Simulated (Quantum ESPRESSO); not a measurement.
# BP (F-43m): potentials for phonons

Wanted: the same phonon run on BP (F-43m) at several levels.

Main program and level: Quantum ESPRESSO 7.5; DFT LDA, scalar-relativistic, plane waves, PseudoDojo norm-conserving pseudopotentials.

Experimental background.

For BP, zinc blende (metal-flux-grown single crystal, 100 K), “Thermal expansion coefficients of high thermal conducting BAs and BP materials” (2019, arxiv:1906.04101) gives, by single-crystal XRD (Mo K-alpha): lattice constant a (cubic a at 100 K) 4.5383 ± 0.0008 Å.

For BP, zinc blende (synthetic BP; powder or crystal not specified, 300 K), “Boron phosphide under pressure: in situ study by Raman scattering and X-ray diffraction” (2015, arxiv:1505.05714) gives, by Raman scattering, 514.5 nm, backscattering: Raman mode (TO at Gamma (T2), ambient spectrum) 794 cm⁻¹ [very weak band; the pressure fit in the same paper quotes about 797 cm-1].

## Step 1: Set-up

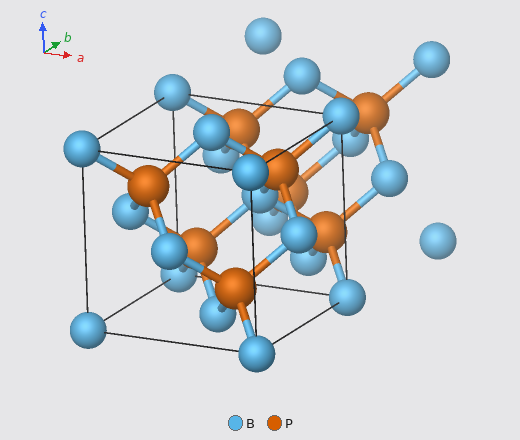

The cell as given, slightly off an axis (boron blue, phosphorus orange). 1×2×1 cells are drawn. This picture shows the conventional cell, with its axes. Bonds to atoms that aren't drawn are left out. Some periodic images of atoms are drawn too.

## Step 2: A first look

A cheap run with smearing and empty bands tells whether the crystal has a gap, which decides between fixed occupations and smearing later on.

Input file probe.in:

```
 &control
    calculation='scf',
    prefix='x',
    outdir='./tmp',
    pseudo_dir='./pseudo',
    tprnfor=.true.,
    tstress=.true.,
    verbosity='high',
 /
 &system
    ibrav=0,
    nat=2,
    ntyp=2,
    ecutwfc=76.0,
    occupations='smearing',
    smearing='gaussian',
    degauss=0.01,
 /
 &electrons
    conv_thr=1.0d-07,
    mixing_beta=0.7,
    electron_maxstep=100,
 /
ATOMIC_SPECIES
 B      10.8100  B.upf
 P      30.9738  P.upf
CELL_PARAMETERS angstrom
     0.000000000    2.269000000    2.269000000
     2.269000000    0.000000000    2.269000000
     2.269000000    2.269000000    0.000000000
ATOMIC_POSITIONS crystal
 B      0.000000000   0.000000000   0.000000000
 P      0.250000000   0.250000000   0.250000000
K_POINTS automatic
 6 6 6 0 0 0
```

Launch:

```console
$ OMP_NUM_THREADS=1 mpirun -n 4 pw.x -nk 4 -in probe.in > probe.out
```

Output:

```text
[banners, grids, parts of the stress and lines that vanish by symmetry left out]
Program PWSCF v.7.5
     Message from routine setup:
     using ibrav=0 with symmetry is DISCOURAGED, use correct ibrav instead
[...]
kinetic-energy cutoff     =      76.0000  Ry
     charge density cutoff     =     304.0000  Ry
     scf convergence threshold =      1.0E-07
[...]
Exchange-correlation= SLA  PW   NOGX NOGC
                           (   1   4   0   0   0   0   0)
[...]
24 Sym. Ops. (no inversion) found
[...]
(     0          1          0      )
                  (     0          0          1      )
[...]
( -0.0000000  1.0000000  0.0000000 )
                  ( -0.0000000  0.0000000  1.0000000 )
[...]
(     1          0         -1      )
                  (     0          0         -1      )
[...]
(  0.0000000  1.0000000 -0.0000000 )
[...]
(     1         -1          0      )
                  (     0         -1          0      )
[...]
(  0.0000000 -0.0000000  1.0000000 )
                  (  0.0000000 -1.0000000  0.0000000 )
[...]
number of k points=    16  Gaussian smearing, width (Ry)=  0.0100
[...]
End of self-consistent calculation
[...]
the Fermi energy is     9.6465 ev
!    total energy              =     -19.88979683 Ry
[...]
convergence has been achieved in   6 iterations
[...]
atom    1 type  1   force =     0.00000000    0.00000000    0.00000000
     atom    2 type  2   force =     0.00000000    0.00000000    0.00000000
[...]
Total force =     0.000000     Total SCF correction =     0.000000
[...]
total   stress  (Ry/bohr**3)                   (kbar)     P=      -54.67
[...]
XML data file, charge density, pseudopotentials, collected wavefunctions

   JOB DONE.
```

Elapsed: 1.7 s, on 4 MPI ranks of Arm Neoverse V1, shared host.

Numbers from this step:

```yaml
volume_per_atom: 11.68 Å³
pressure: -5.467 GPa
gap_on_the_k_mesh: 1.315 eV
```

A gap of 1.3 eV opens on this mesh, so the crystal is taken as an insulator; the start stands at -5.5 GPa.

## Step 3: Relaxing the cell and atoms

The relaxation runs at a cutoff a fifth above that of the response, since stress converges more slowly with the basis than frequencies do. Forces and stress are brought to rest with tight thresholds.

Input file relax.in:

```
 &control
    calculation='vc-relax',
    prefix='x',
    outdir='./tmp',
    pseudo_dir='./pseudo',
    tprnfor=.true.,
    tstress=.true.,
    forc_conv_thr=2.0d-05,
    etot_conv_thr=1.0d-07,
    nstep=40,
 /
 &system
    ibrav=0,
    nat=2,
    ntyp=2,
    ecutwfc=91,
    occupations='fixed',
    nbnd=6,
 /
 &electrons
    conv_thr=1.0d-11,
    mixing_beta=0.7,
    electron_maxstep=100,
 /
 &ions
 /
 &cell
    press_conv_thr=0.2,
 /
ATOMIC_SPECIES
 B      10.8100  B.upf
 P      30.9738  P.upf
CELL_PARAMETERS angstrom
     0.000000000    2.269000000    2.269000000
     2.269000000    0.000000000    2.269000000
     2.269000000    2.269000000    0.000000000
ATOMIC_POSITIONS crystal
 B      0.000000000   0.000000000   0.000000000
 P      0.250000000   0.250000000   0.250000000
K_POINTS automatic
 8 8 8 0 0 0
```

Launch:

```console
$ OMP_NUM_THREADS=1 mpirun -n 4 pw.x -nk 4 -in relax.in > relax.out
```

Output:

```text
[banners, grids, parts of the stress and lines that vanish by symmetry left out]
[banner, memory and clock lines left out]
Program PWSCF v.7.5

[...]
kinetic-energy cutoff     =      91.0000  Ry
     charge density cutoff     =     364.0000  Ry
     scf convergence threshold =      1.0E-11
[...]
energy convergence thresh.=      1.0E-07
     force convergence thresh. =      2.0E-05
     press convergence thresh. =      2.0E-01
     Exchange-correlation= SLA  PW   NOGX NOGC
                           (   1   4   0   0   0   0   0)
[...]
24 Sym. Ops. (no inversion) found
[...]
number of k points=    29
[...]
End of self-consistent calculation
[...]
highest occupied, lowest unoccupied level (ev):     9.0229   10.2527
!    total energy              =     -19.89097727 Ry
[...]
convergence has been achieved in  10 iterations
[...]
atom    1 type  1   force =     0.00000000    0.00000000    0.00000000
     atom    2 type  2   force =    -0.00000000   -0.00000000   -0.00000000
     Total force =     0.000000     Total SCF correction =     0.000000
[...]
total   stress  (Ry/bohr**3)                   (kbar)     P=      -55.37
[...]
number of bfgs steps    =   0
[...]
CELL_PARAMETERS (angstrom)
[...]
ATOMIC_POSITIONS (crystal)
B                0.0000000000        0.0000000000        0.0000000000
P                0.2500000000        0.2500000000        0.2500000000
[...]
New effective cutoffs (rho, wfc):  369.82   92.73
[...]
End of self-consistent calculation
[...]
highest occupied, lowest unoccupied level (ev):     9.4089   10.6106
!    total energy              =     -19.89196255 Ry
[...]
convergence has been achieved in   7 iterations
[...]
atom    1 type  1   force =     0.00000000    0.00000000    0.00000000
     atom    2 type  2   force =    -0.00000000   -0.00000000    0.00000000
     Total force =     0.000000     Total SCF correction =     0.000000
[...]
total   stress  (Ry/bohr**3)                   (kbar)     P=       -9.32
[...]
number of bfgs steps    =   1
[...]
CELL_PARAMETERS (angstrom)
[...]
ATOMIC_POSITIONS (crystal)
B                0.0000000000        0.0000000000        0.0000000000
P                0.2500000000        0.2500000000        0.2500000000
[...]
New effective cutoffs (rho, wfc):  371.22   93.08
[...]
End of self-consistent calculation
[...]
highest occupied, lowest unoccupied level (ev):     9.4865   10.6826
!    total energy              =     -19.89198868 Ry
[...]
convergence has been achieved in   9 iterations
[...]
atom    1 type  1   force =     0.00000000    0.00000000    0.00000000
     atom    2 type  2   force =    -0.00000000   -0.00000000    0.00000000
     Total force =     0.000000     Total SCF correction =     0.000000
[...]
total   stress  (Ry/bohr**3)                   (kbar)     P=        0.45
[...]
number of bfgs steps    =   2
[...]
CELL_PARAMETERS (angstrom)
[...]
ATOMIC_POSITIONS (crystal)
B                0.0000000000        0.0000000000        0.0000000000
P                0.2500000000        0.2500000000        0.2500000000
[...]
New effective cutoffs (rho, wfc):  371.15   93.06
[...]
End of self-consistent calculation
[...]
highest occupied, lowest unoccupied level (ev):     9.4830   10.6793
!    total energy              =     -19.89198874 Ry
[...]
convergence has been achieved in   6 iterations
[...]
atom    1 type  1   force =     0.00000000   -0.00000000   -0.00000000
     atom    2 type  2   force =     0.00000000   -0.00000000   -0.00000000
     Total force =     0.000000     Total SCF correction =     0.000000
[...]
total   stress  (Ry/bohr**3)                   (kbar)     P=       -0.00
[...]
bfgs converged in   4 scf cycles and   3 bfgs steps
[...]
End of BFGS Geometry Optimization
     Final enthalpy           =     -19.8919887407 Ry
     File ./tmp/x.bfgs deleted, as requested
[...]
CELL_PARAMETERS (angstrom)
[...]
ATOMIC_POSITIONS (crystal)
B                0.0000000000        0.0000000000        0.0000000000
P                0.2500000000        0.2500000000        0.2500000000
[...]
Final scf calculation at the relaxed structure.
[...]
kinetic-energy cutoff     =      91.0000  Ry
     charge density cutoff     =     364.0000  Ry
     scf convergence threshold =      1.0E-13
[...]
press convergence thresh. =      2.0E-01
     Exchange-correlation= SLA  PW   NOGX NOGC
                           (   1   4   0   0   0   0   0)
[...]
24 Sym. Ops. (no inversion) found
[...]
number of k points=    29
[...]
c_bands:  1 eigenvalues not converged
     c_bands:  1 eigenvalues not converged
     c_bands:  1 eigenvalues not converged
     c_bands:  1 eigenvalues not converged
[...]
End of self-consistent calculation
[...]
highest occupied, lowest unoccupied level (ev):     9.4830   10.6793
!    total energy              =     -19.89198659 Ry
[...]
convergence has been achieved in  11 iterations
[...]
atom    1 type  1   force =    -0.00000000   -0.00000000    0.00000000
     atom    2 type  2   force =     0.00000000    0.00000000    0.00000000
     Total force =     0.000000     Total SCF correction =     0.000000
[...]
total   stress  (Ry/bohr**3)                   (kbar)     P=       -0.01
[...]
XML data file, charge density, pseudopotentials, collected wavefunctions
```

Wall time 12 s (4 MPI ranks); 49 s of CPU time.

Relaxation path:

| step | energy less that of the first step (eV) | largest force (eV/Å) | pressure (GPa) | volume (Å³) |
| --- | --- | --- | --- | --- |
| 1 | 0.0000 | 0.0000 | -5.54 | 23.36 |
| 2 | -0.0134 | 0.0000 | -0.93 | 22.71 |
| 3 | -0.0138 | 0.0000 | 0.04 | 22.58 |
| 4 | -0.0138 | 0.0000 | 0.00 | 22.59 |
| 5 | -0.0137 | 0.0000 | 0.00 | 22.59 |

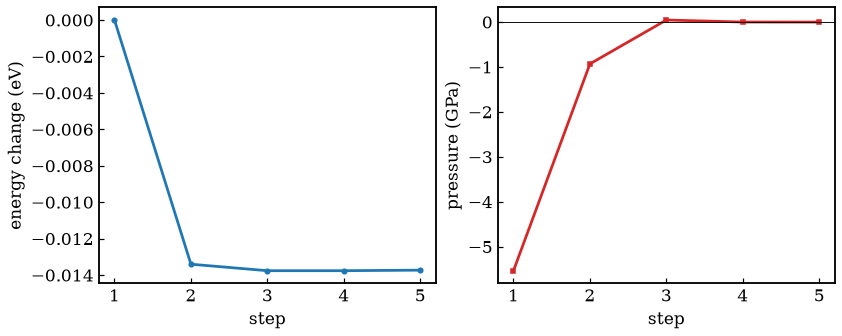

Energy and pressure along the relaxation.

| conventional cell, symmetrised | before | after | change |
| --- | --- | --- | --- |
| a (Å) | 4.538 | 4.487 | -1.1 % |
| b (Å) | 4.538 | 4.487 | -1.1 % |
| c (Å) | 4.538 | 4.487 | -1.1 % |
| volume (Å³/atom) | 11.68 | 11.29 | -3.3 % |

Final coordinates:

```
CELL_PARAMETERS angstrom
0.00000 2.24362 2.24362
2.24362 0.00000 2.24362
2.24362 2.24362 0.00000
ATOMIC_POSITIONS crystal
B 0.00000 0.00000 0.00000
P 0.25000 0.25000 0.25000
```

The last row of the table of steps is pw.x's closing run on a basis chosen anew for the final cell, so its energy can jump.

Read from the output:

* volume per atom: 11.29 Å³
* pressure: -0.001 GPa
* gap on the k-mesh: 1.196 eV

The volume changes by -3.3 % from the cell with which this run began.

## Step 4: Ground state

Perturbation theory inherits every error of the wavefunctions, so the threshold is set near the limit of the arithmetic. With a gap, occupations are fixed, which also allows the response to an electric field.

Input file scf.in:

```
 &control
    calculation='scf',
    prefix='x',
    outdir='./tmp',
    pseudo_dir='./pseudo',
    tprnfor=.true.,
    tstress=.true.,
 /
 &system
    ibrav=0,
    nat=2,
    ntyp=2,
    ecutwfc=76.0,
    occupations='fixed',
    nbnd=6,
 /
 &electrons
    conv_thr=1.0d-12,
    mixing_beta=0.7,
    electron_maxstep=100,
 /
ATOMIC_SPECIES
 B      10.8100  B.upf
 P      30.9738  P.upf
CELL_PARAMETERS angstrom
     0.000000000    2.243617474    2.243617474
     2.243617474    0.000000000    2.243617474
     2.243617474    2.243617474    0.000000000
ATOMIC_POSITIONS crystal
 B      0.000000000   0.000000000   0.000000000
 P      0.250000000   0.250000000   0.250000000
K_POINTS automatic
 8 8 8 0 0 0
```

Launch:

```console
$ OMP_NUM_THREADS=1 mpirun -n 4 pw.x -nk 4 -in scf.in > scf.out
```

Output:

```text
[banners, grids, parts of the stress and lines that vanish by symmetry left out]
[banner, memory and clock lines left out]
Program PWSCF v.7.5

[...]
kinetic-energy cutoff     =      76.0000  Ry
     charge density cutoff     =     304.0000  Ry
     scf convergence threshold =      1.0E-12
[...]
Exchange-correlation= SLA  PW   NOGX NOGC
                           (   1   4   0   0   0   0   0)
[...]
24 Sym. Ops. (no inversion) found
[...]
number of k points=    29
[...]
End of self-consistent calculation
[...]
highest occupied, lowest unoccupied level (ev):     9.4832   10.6794
!    total energy              =     -19.89193133 Ry
[...]
convergence has been achieved in  10 iterations
[...]
atom    1 type  1   force =    -0.00000000    0.00000000   -0.00000000
     atom    2 type  2   force =     0.00000000   -0.00000000   -0.00000000
     Total force =     0.000000     Total SCF correction =     0.000000
[...]
total   stress  (Ry/bohr**3)                   (kbar)     P=       -0.44
[...]
XML data file, charge density, pseudopotentials, collected wavefunctions
```

Run time: 2.9 s. Hardware: 4 MPI ranks.

Numbers from this step:

```
pressure : -0.04400 GPa
```

The cell stands at -0.044 GPa, close enough for phonons.

(Part 1 of 3 ends here.)

[Host names and launcher messages were left out of these logs when they were recorded.]

[Logs are printed without paths, hosts, clocks, repeated set-up lines and the standing remarks that a program may print on its own settings, such as how far it seeks lower states.]

[Hosts, paths, dates, database ids (printed as entryN), source tags and the programs' standing remarks are cut or masked in the printed files.]
